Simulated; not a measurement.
# C3H8AlCl2N: molecular dynamics (part 1 of 3)

System: C3H8AlCl2N, SMILES CC(C)[NH][Al]([Cl])[Cl].
Method: RKS PBE/6-31G*.

The geometry comes from this level: PBE0-D4/def2-TZVP. Figures and captions count atoms from 1; the log counts them from 0 in places.

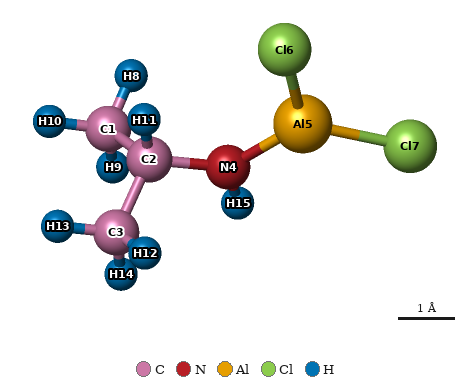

**Figure 1.** The structure as given in the input (ball-and-stick view, seen at a tilt; atoms are numbered from 1 in the order of the input). Sticks mark near contacts.

**The input**
```yaml
crystal:
  periodic: [false, false, false]
  atoms:
    - {symbol: C, position_ang: [-1.415655, -0.970239, -0.190192]}
    - {symbol: C, position_ang: [-0.254070, -0.146835, 0.346111]}
    - {symbol: C, position_ang: [0.618377, -0.967452, 1.284466]}
    - {symbol: N, position_ang: [0.532309, 0.420677, -0.740390]}
    - {symbol: Al, position_ang: [0.822660, 2.100813, -1.124815]}
    - {symbol: Cl, position_ang: [-0.016430, 3.600281, 0.055066]}
    - {symbol: Cl, position_ang: [2.007371, 2.607285, -2.762293]}
    - {symbol: H, position_ang: [-2.054495, -0.365160, -0.836207]}
    - {symbol: H, position_ang: [-1.044926, -1.816663, -0.777459]}
    - {symbol: H, position_ang: [-2.025114, -1.370501, 0.623804]}
    - {symbol: H, position_ang: [-0.666867, 0.694754, 0.913988]}
    - {symbol: H, position_ang: [1.429517, -0.360107, 1.690395]}
    - {symbol: H, position_ang: [0.034900, -1.368026, 2.117157]}
    - {symbol: H, position_ang: [1.063373, -1.813364, 0.750521]}
    - {symbol: H, position_ang: [0.947149, -0.296263, -1.320755]}
basis:
  gaussian: {orbitals: "6-31G*"}
hamiltonian: {xc: {name: PBE}}
md: {timestep: 1 fs, n_steps: 50, ensemble: nve, temperature: 1000, initial_velocities: maxwell_boltzmann, seed: 19}
```

Hardware: 4 threads of Intel Xeon @ 2.50GHz, 180 GiB of memory available, shared host.

Launch command:
```bash
dft run in.yaml --threads 4 --pin off --events-out ev --progress --plain --max-ram 11315MiB
```

**What the program printed**
```
Functional definition: PBE
  name "PBE"
  cite "Perdew, Burke & Ernzerhof, Phys. Rev. Lett. 77, 3865 (1996) doi:10.1103/PhysRevLett.77.3865"
  parent pbe
  parameter kappa = 0.804
  parameter beta = 0.06672455060314922
  exchange = pbe_x(kappa = kappa, mu = beta*pi^2/3)
  correlation = pbe_c(beta = beta)
1691 factors; their error is unknown
mean field evaluation 1: about -36342.1730 eV, gradient 8.0e1 eV
mean field evaluation 2: about -36282.5981 eV, gradient 1.6e2 eV
mean field evaluation 4: about -36356.6570 eV, gradient 1.1e1 eV
mean field evaluation 8: about -36356.9512 eV, gradient 6.3e-2 eV
mean field evaluation 16: about -36356.8645 eV, gradient 1.8e-4 eV
mean field -36356.86446060 eV, -1336.0901253592 hartree, gradient 3.3e-5 eV, S^2 0.000000; 0 other end points of the search recorded, 0 dependent functions left out
the calculation of the forces begins
reference -36356.86450333 eV, -1336.0901269294 hartree; 40, 40 occupied and 93, 93 virtual orbitals, 1691 factors
md step     0: t =     0.00 fs  T =  1000.0 K  F+E_penalty+E_count = -36356.86446060 eV  E_kin = 1.680380 eV  conserved = -36355.18408061 eV  (30 SCF iters)
these checks for a lower state are left out or cut short: starts, cluster_reference, orbital_swaps, neighbouring_geometries, increment
1691 factors; their error is unknown
mean field -36356.80355404 eV, -1336.0878870845 hartree, gradient 9.9e-6 eV, S^2 0.000000; 0 other end points of the search recorded, 0 dependent functions left out
the calculation of the forces begins
reference -36356.80359674 eV, -1336.0878886535 hartree; 40, 40 occupied and 93, 93 virtual orbitals, 1691 factors
md step     1: t =     1.00 fs  T =   966.5 K  F+E_penalty+E_count = -36356.80355404 eV  E_kin = 1.624054 eV  conserved = -36355.17949966 eV  (31 SCF iters)
[... from here on the SCF iterations and repeated set-up lines of each step are left out, up to the last step ...]
md step     2: t =     2.00 fs  T =   869.0 K  F+E_penalty+E_count = -36356.63052565 eV  E_kin = 1.460189 eV  conserved = -36355.17033657 eV  (30 SCF iters)
md step     3: t =     3.00 fs  T =   781.7 K  F+E_penalty+E_count = -36356.48024993 eV  E_kin = 1.313584 eV  conserved = -36355.16666638 eV  (31 SCF iters)
md step     4: t =     4.00 fs  T =   741.5 K  F+E_penalty+E_count = -36356.41450458 eV  E_kin = 1.245930 eV  conserved = -36355.16857450 eV  (31 SCF iters)
md step     5: t =     5.00 fs  T =   734.3 K  F+E_penalty+E_count = -36356.40688141 eV  E_kin = 1.233879 eV  conserved = -36355.17300275 eV  (31 SCF iters)
md step     6: t =     6.00 fs  T =   722.4 K  F+E_penalty+E_count = -36356.39017979 eV  E_kin = 1.213940 eV  conserved = -36355.17623971 eV  (31 SCF iters)
md step     7: t =     7.00 fs  T =   683.3 K  F+E_penalty+E_count = -36356.32157169 eV  E_kin = 1.148227 eV  conserved = -36355.17334435 eV  (30 SCF iters)
md step     8: t =     8.00 fs  T =   643.4 K  F+E_penalty+E_count = -36356.24833856 eV  E_kin = 1.081122 eV  conserved = -36355.16721612 eV  (30 SCF iters)
md step     9: t =     9.00 fs  T =   648.9 K  F+E_penalty+E_count = -36356.25770830 eV  E_kin = 1.090372 eV  conserved = -36355.16733614 eV  (30 SCF iters)
md step    10: t =    10.00 fs  T =   695.9 K  F+E_penalty+E_count = -36356.34392391 eV  E_kin = 1.169322 eV  conserved = -36355.17460173 eV  (30 SCF iters)
md step    11: t =    11.00 fs  T =   726.2 K  F+E_penalty+E_count = -36356.39947863 eV  E_kin = 1.220228 eV  conserved = -36355.17925104 eV  (31 SCF iters)
md step    12: t =    12.00 fs  T =   701.4 K  F+E_penalty+E_count = -36356.35414939 eV  E_kin = 1.178565 eV  conserved = -36355.17558451 eV  (31 SCF iters)
md step    13: t =    13.00 fs  T =   646.1 K  F+E_penalty+E_count = -36356.25573621 eV  E_kin = 1.085638 eV  conserved = -36355.17009869 eV  (31 SCF iters)
md step    14: t =    14.00 fs  T =   603.0 K  F+E_penalty+E_count = -36356.18295575 eV  E_kin = 1.013320 eV  conserved = -36355.16963552 eV  (31 SCF iters)
md step    15: t =    15.00 fs  T =   580.5 K  F+E_penalty+E_count = -36356.14761520 eV  E_kin = 0.975528 eV  conserved = -36355.17208729 eV  (31 SCF iters)
md step    16: t =    16.00 fs  T =   563.5 K  F+E_penalty+E_count = -36356.11919089 eV  E_kin = 0.946930 eV  conserved = -36355.17226111 eV  (30 SCF iters)
md step    17: t =    17.00 fs  T =   549.2 K  F+E_penalty+E_count = -36356.09456432 eV  E_kin = 0.922866 eV  conserved = -36355.17169811 eV  (31 SCF iters)
md step    18: t =    18.00 fs  T =   538.8 K  F+E_penalty+E_count = -36356.07910553 eV  E_kin = 0.905327 eV  conserved = -36355.17377847 eV  (31 SCF iters)
md step    19: t =    19.00 fs  T =   523.4 K  F+E_penalty+E_count = -36356.05141104 eV  E_kin = 0.879594 eV  conserved = -36355.17181690 eV  (30 SCF iters)
md step    20: t =    20.00 fs  T =   519.1 K  F+E_penalty+E_count = -36356.04012148 eV  E_kin = 0.872268 eV  conserved = -36355.16785353 eV  (30 SCF iters)
md step    21: t =    21.00 fs  T =   547.6 K  F+E_penalty+E_count = -36356.09209325 eV  E_kin = 0.920242 eV  conserved = -36355.17185087 eV  (31 SCF iters)
md step    22: t =    22.00 fs  T =   580.7 K  F+E_penalty+E_count = -36356.15256353 eV  E_kin = 0.975729 eV  conserved = -36355.17683452 eV  (32 SCF iters)
md step    23: t =    23.00 fs  T =   580.1 K  F+E_penalty+E_count = -36356.15006431 eV  E_kin = 0.974765 eV  conserved = -36355.17529958 eV  (31 SCF iters)
md step    24: t =    24.00 fs  T =   550.4 K  F+E_penalty+E_count = -36356.09780036 eV  E_kin = 0.924906 eV  conserved = -36355.17289446 eV  (30 SCF iters)
md step    25: t =    25.00 fs  T =   511.6 K  F+E_penalty+E_count = -36356.03154541 eV  E_kin = 0.859735 eV  conserved = -36355.17181001 eV  (31 SCF iters)
md step    26: t =    26.00 fs  T =   480.9 K  F+E_penalty+E_count = -36355.97707622 eV  E_kin = 0.808073 eV  conserved = -36355.16900313 eV  (31 SCF iters)
md step    27: t =    27.00 fs  T =   479.1 K  F+E_penalty+E_count = -36355.97450019 eV  E_kin = 0.805054 eV  conserved = -36355.16944623 eV  (30 SCF iters)
md step    28: t =    28.00 fs  T =   499.5 K  F+E_penalty+E_count = -36356.01401525 eV  E_kin = 0.839309 eV  conserved = -36355.17470654 eV  (31 SCF iters)
md step    29: t =    29.00 fs  T =   503.6 K  F+E_penalty+E_count = -36356.02243793 eV  E_kin = 0.846161 eV  conserved = -36355.17627658 eV  (31 SCF iters)
md step    30: t =    30.00 fs  T =   481.8 K  F+E_penalty+E_count = -36355.98029078 eV  E_kin = 0.809651 eV  conserved = -36355.17063971 eV  (31 SCF iters)
md step    31: t =    31.00 fs  T =   478.8 K  F+E_penalty+E_count = -36355.97029943 eV  E_kin = 0.804579 eV  conserved = -36355.16572065 eV  (31 SCF iters)
md step    32: t =    32.00 fs  T =   527.7 K  F+E_penalty+E_count = -36356.05815339 eV  E_kin = 0.886659 eV  conserved = -36355.17149470 eV  (30 SCF iters)
md step    33: t =    33.00 fs  T =   584.8 K  F+E_penalty+E_count = -36356.16241846 eV  E_kin = 0.982762 eV  conserved = -36355.17965681 eV  (31 SCF iters)
md step    34: t =    34.00 fs  T =   587.6 K  F+E_penalty+E_count = -36356.16613631 eV  E_kin = 0.987408 eV  conserved = -36355.17872847 eV  (30 SCF iters)
md step    35: t =    35.00 fs  T =   538.2 K  F+E_penalty+E_count = -36356.07698795 eV  E_kin = 0.904307 eV  conserved = -36355.17268084 eV  (31 SCF iters)
md step    36: t =    36.00 fs  T =   484.8 K  F+E_penalty+E_count = -36355.98403615 eV  E_kin = 0.814702 eV  conserved = -36355.16933407 eV  (31 SCF iters)
md step    37: t =    37.00 fs  T =   457.9 K  F+E_penalty+E_count = -36355.94046133 eV  E_kin = 0.769416 eV  conserved = -36355.17104524 eV  (31 SCF iters)
md step    38: t =    38.00 fs  T =   447.8 K  F+E_penalty+E_count = -36355.92554430 eV  E_kin = 0.752525 eV  conserved = -36355.17301948 eV  (31 SCF iters)
md step    39: t =    39.00 fs  T =   437.4 K  F+E_penalty+E_count = -36355.90795346 eV  E_kin = 0.734966 eV  conserved = -36355.17298732 eV  (50 SCF iters)
md step    40: t =    40.00 fs  T =   424.3 K  F+E_penalty+E_count = -36355.88508796 eV  E_kin = 0.713010 eV  conserved = -36355.17207833 eV  (31 SCF iters)
md step    41: t =    41.00 fs  T =   419.3 K  F+E_penalty+E_count = -36355.87408538 eV  E_kin = 0.704506 eV  conserved = -36355.16957909 eV  (31 SCF iters)
md step    42: t =    42.00 fs  T =   443.1 K  F+E_penalty+E_count = -36355.91292546 eV  E_kin = 0.744608 eV  conserved = -36355.16831790 eV  (31 SCF iters)
md step    43: t =    43.00 fs  T =   499.2 K  F+E_penalty+E_count = -36356.01285417 eV  E_kin = 0.838871 eV  conserved = -36355.17398307 eV  (32 SCF iters)
md step    44: t =    44.00 fs  T =   546.0 K  F+E_penalty+E_count = -36356.09571717 eV  E_kin = 0.917520 eV  conserved = -36355.17819761 eV  (32 SCF iters)
md step    45: t =    45.00 fs  T =   556.8 K  F+E_penalty+E_count = -36356.10874046 eV  E_kin = 0.935586 eV  conserved = -36355.17315410 eV  (32 SCF iters)
md step    46: t =    46.00 fs  T =   561.7 K  F+E_penalty+E_count = -36356.11554478 eV  E_kin = 0.943814 eV  conserved = -36355.17173041 eV  (32 SCF iters)
md step    47: t =    47.00 fs  T =   571.9 K  F+E_penalty+E_count = -36356.13703554 eV  E_kin = 0.960951 eV  conserved = -36355.17608457 eV  (32 SCF iters)
md step    48: t =    48.00 fs  T =   561.0 K  F+E_penalty+E_count = -36356.11805317 eV  E_kin = 0.942672 eV  conserved = -36355.17538156 eV  (32 SCF iters)
md step    49: t =    49.00 fs  T =   531.9 K  F+E_penalty+E_count = -36356.06463607 eV  E_kin = 0.893744 eV  conserved = -36355.17089221 eV  (32 SCF iters)
these checks for a lower state are left out or cut short: starts, cluster_reference, orbital_swaps, neighbouring_geometries, increment
1691 factors; their error is unknown
mean field evaluation 416: about -36356.0385 eV, gradient 1.3e-5 eV
mean field -36356.03851895 eV, -1336.0597725634 hartree, gradient 1.3e-5 eV, S^2 0.000000; 0 other end points of the search recorded, 0 dependent functions left out
the calculation of the forces begins
reference -36356.03856033 eV, -1336.0597740841 hartree; 40, 40 occupied and 93, 93 virtual orbitals, 1691 factors
1691 factors; their error is unknown
mean field -36356.03851895 eV, -1336.0597725635 hartree, gradient 1.3e-5 eV, S^2 0.000000; 1 other end points of the search recorded, 0 dependent functions left out
the calculation of the forces begins
reference -36356.03856033 eV, -1336.0597740841 hartree; 40, 40 occupied and 93, 93 virtual orbitals, 1691 factors
md step    50: t =    50.00 fs  T =   517.5 K  F+E_penalty+E_count = -36356.03851895 eV  E_kin = 0.869547 eV  conserved = -36355.16897220 eV  (52 SCF iters)
```

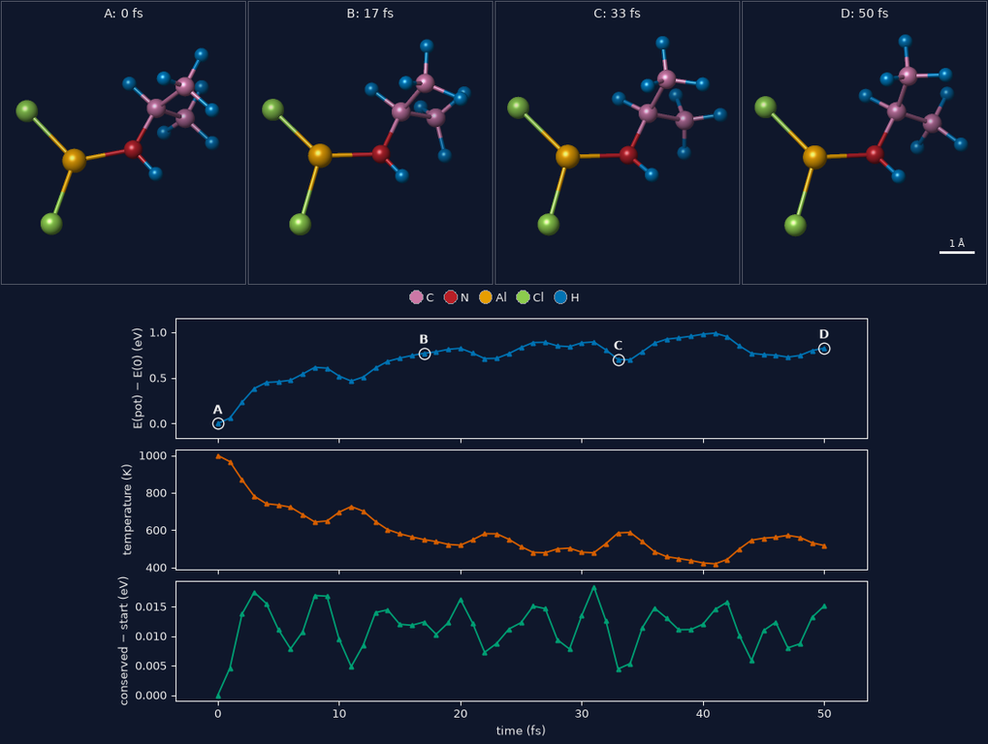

**Figure 2.** Frames of the molecular dynamics (ball-and-stick, seen at an oblique angle) above the curves, on which the letters mark them. The trajectory kept here has 51 frames over 50 fs. The temperature starts at 1000 K, ranges from 419 to 1000 K and averages 505 K over the second half. The potential energy ends 0.826 eV above its first value. The conserved quantity stays within 0.018 eV. After an unweighted best fit of the last frame on the first, the root-mean-square displacement is 0.88 Å, and H13 has moved furthest (1.93 Å).

```
Total energy: -36356.03856033 eV, -1336.0597740841 hartree
Atom 0 at    -1.510162    -0.508129     0.019110 Å, force    -0.666210    -2.108656     1.479123 eV/Å
Atom 1 at    -0.050869    -0.178546     0.390061 Å, force    -0.233462     2.775777    -0.629629 eV/Å
Atom 2 at     0.750759    -1.185238     1.141870 Å, force     2.438656    -1.332799     0.704097 eV/Å
Atom 3 at     0.729481     0.358842    -0.788917 Å, force    -0.278087    -1.118281    -0.621983 eV/Å
Atom 4 at     0.605759     2.079371    -1.322468 Å, force     0.247194     0.349809     1.525195 eV/Å
Atom 5 at    -0.133314     3.629576     0.116716 Å, force     0.333316    -1.005546    -1.084219 eV/Å
Atom 6 at     2.114351     2.524077    -2.701591 Å, force     0.024920     0.336177    -0.483665 eV/Å
Atom 7 at    -1.884332     0.061978    -0.833821 Å, force    -0.113287     0.412092     0.075805 eV/Å
Atom 8 at    -1.752116    -1.609945    -0.197821 Å, force     0.742662     0.968353    -0.066781 eV/Å
Atom 9 at    -2.105906    -0.351852     0.968274 Å, force     0.033769     0.263629    -0.894639 eV/Å
Atom 10 at    -0.127954     0.766453     1.048011 Å, force     0.040790    -1.037421    -0.540369 eV/Å
Atom 11 at     0.306228    -1.549932     2.113043 Å, force    -0.074140     0.168828    -0.874007 eV/Å
Atom 12 at     1.005187    -2.078126     0.464773 Å, force    -0.422866     0.720004     0.854822 eV/Å
Atom 13 at     1.795376    -0.755087     1.463073 Å, force    -1.646430    -0.459759    -0.660907 eV/Å
Atom 14 at     0.988795    -0.382977    -1.520631 Å, force    -0.426825     1.067792     1.217156 eV/Å
Dipole moment:    -0.300968    -0.672538    -0.018096 e Å
```

**Trajectory as extended XYZ (Å, eV, eV/Å), 31 of the 51 frames kept, from step=0 to step=50**
```
15
Properties=species:S:1:pos:R:3:forces:R:3 step=0 time_fs=0.0 energy=-36356.86446 temperature=1000.0
C    -1.4157   -0.9702   -0.1902   -0.0415  -0.0020  -0.0379
C    -0.2541   -0.1468    0.3461   -0.0942  -0.0413   0.1305
C     0.6184   -0.9675    1.2845    0.0487  -0.0022   0.0270
N     0.5323    0.4207   -0.7404   -0.0746  -0.0447   0.1006
Al    0.8227    2.1008   -1.1248    0.0455   0.2602  -0.0600
Cl   -0.0164    3.6003    0.0551   -0.1805   0.3364   0.2529
Cl    2.0074    2.6073   -2.7623    0.2657   0.1115  -0.3674
H    -2.0545   -0.3652   -0.8362   -0.2310   0.1955  -0.2273
H    -1.0449   -1.8167   -0.7775    0.1004  -0.3001  -0.2019
H    -2.0251   -1.3705    0.6238   -0.2139  -0.1448   0.2682
H    -0.6669    0.6948    0.9140   -0.1290   0.2850   0.1778
H     1.4295   -0.3601    1.6904    0.2874   0.1962   0.1486
H     0.0349   -1.3680    2.1172   -0.1882  -0.1451   0.2870
H     1.0634   -1.8134    0.7505    0.1613  -0.3002  -0.1580
H     0.9471   -0.2963   -1.3208    0.2439  -0.4043  -0.3401
15
Properties=species:S:1:pos:R:3:forces:R:3 step=2 time_fs=2.0 energy=-36356.63053 temperature=869.0
C    -1.4011   -0.9559   -0.1755   -1.0015   1.1750  -1.1625
C    -0.2358   -0.1314    0.3293   -0.3941   0.5389   1.4481
C     0.6207   -0.9793    1.2793   -0.5499   0.2543   2.2099
N     0.5387    0.4174   -0.7528    0.8870  -1.4205  -1.1750
Al    0.7972    2.1064   -1.1236    0.4160   0.0679  -0.4785
Cl   -0.0178    3.5982    0.0554   -0.2929   0.5026   0.3916
Cl    2.0139    2.6012   -2.7590    0.1204   0.0903  -0.2031
H    -2.0105   -0.3010   -0.8750    0.2608  -0.6334   0.6045
H    -1.1262   -1.8408   -0.7469    0.4894  -0.3832  -0.2755
H    -2.0244   -1.2989    0.6375   -0.5469  -0.1306   0.5789
H    -0.6582    0.7822    0.9056    0.4422  -1.2213  -0.5186
H     1.4274   -0.4081    1.8009   -0.4675   0.0263  -0.1858
H    -0.0057   -1.5136    2.0882    0.5534   0.9062  -0.8397
H     1.1294   -1.7894    0.8067    0.5284  -0.9254  -1.0854
H     0.9457   -0.3570   -1.3567   -0.4447   1.1529   0.6912
```

Cost: the run behind this (15 atoms in its input) took 3.3 min of wall time on 4 threads of Intel Xeon at 2.5 GHz. The machine was shared, and the program was a development build.
